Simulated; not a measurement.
# AlNi₃: density of states by spin

AlNi₃, cubic, space group Pm3̄m (No. 221), a = 3.523 Å. Computed with PBE (a plane-wave cutoff of 1400 eV and 10 × 10 × 10 k-points); the density of states was taken on 18 × 18 × 18 k-points. Moments: Ni 0.3 μB, all in one direction. Other orders can lie lower.

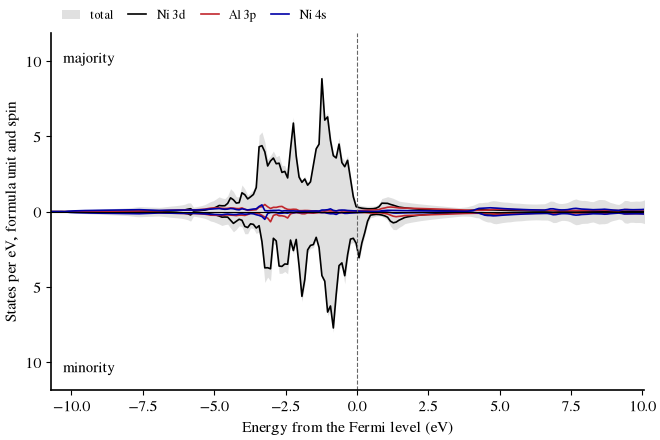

Filled majority states outnumber filled minority ones by 0.73 per formula unit: that is the net spin moment in μB. At the Fermi level the two spins have 0.50 (majority) and 2.6 (minority) states per eV and formula unit. Minority states prevail there. Averaged over filled and empty states, the Ni 3d states of the two spins are centred at −1.61 and −1.31 eV, an exchange splitting of 0.30 eV. Functionals of this kind give a moment to some metals in which none is measured.

Cost of the run (SCF, bands and DOS, PBE, spin-polarised, AlNi3, 4 atoms, k-mesh 10×10×10, cutoff 1400 eV, dense mesh 18×18×18): 52 s of wall time on 2 threads of AMD EPYC 9R45 (Zen 5), shared host.
